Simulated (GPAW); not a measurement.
## CsBr (Pm-3m): ε∞ against the local-field cutoff

The size of the dielectric matrix of CsBr (Pm-3m) is raised step by step, on the same bands.

Cell: a, b, c = 4.286, 4.286, 4.286 Å (primitive vectors), 2 atoms.

Method: GPAW 26.7.0, PBE, RPA, k-mesh 8×8×8, Lorentzian half width 0.15 eV.

Launch of the response step: `OMP_NUM_THREADS=1 python df.py`. The series took 5.0 min in all, its band step included, on 1 thread of Arm Neoverse V1 (shared host).

```tsv
cutoff (eV)	time of the step (s)	ε∞
20	14	2.8587
40	14	2.8508
60	15	2.8369
100	22	2.8297
150	52	?
```

The number of plane waves grows as cutoff^(3/2); a common extrapolation takes the result as linear in its inverse.

Working, on the rows shown:

| x = cutoff^(−3/2) (eV^−3/2) | y = ε∞ |
| --- | --- |
| 0.0111803 | 2.8587 |
| 0.00395285 | 2.8508 |
| 0.00215166 | 2.8369 |
| 0.001 | 2.8297 |

Means: x̄ = 0.0045712, ȳ = 2.844. Σ(x − x̄)(y − ȳ) = 0.0001612, Σ(x − x̄)² = 6.267e-05. Slope = 0.0001612 / 6.267e-05 = 2.572; intercept = ȳ − slope · x̄ = 2.8323. The line misses the rows shown by at most 0.0084.

Q: What does the fit predict for the withheld row, and how well does it do?

A: At x = 0.00054433 the line gives y = 2.8337. The run gave 2.8279, so the extrapolation is off by 0.0058, 19 % of the range in the table. The law describes these rows poorly: it misses even the rows shown by over a tenth of the range.

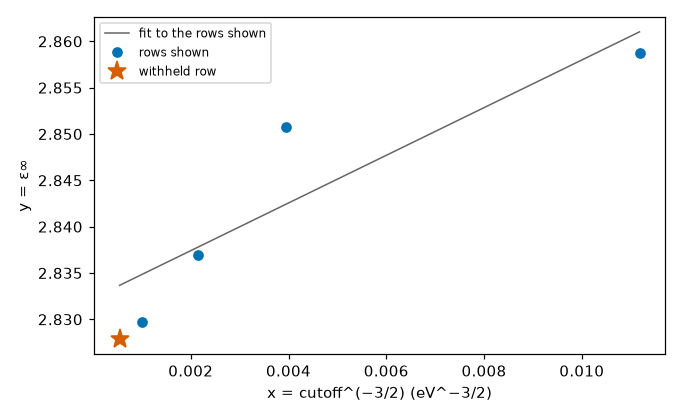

Refitted with all rows, the slope is 2.818 and the intercept 2.8302. The line reaches 2.830 at infinite cutoff, 0.1 % from the last run, while the last two runs differ by 0.06 %. ε∞ moves in steps as shells of reciprocal vectors enter, so the limit is good only to about the larger of these. The cell comes from an older database entry, whose edges can be off by a per cent or so. Excitons are left out; PBE gaps are as a rule too small. The values come from a sum over the points of one k-mesh and carry its error, which grows as the direct gap shrinks. Spin-orbit coupling is left out.

[Logs are printed without paths, hosts, clocks, repeated set-up lines and the standing remarks that a program may print on its own settings, such as how far it seeks lower states.]
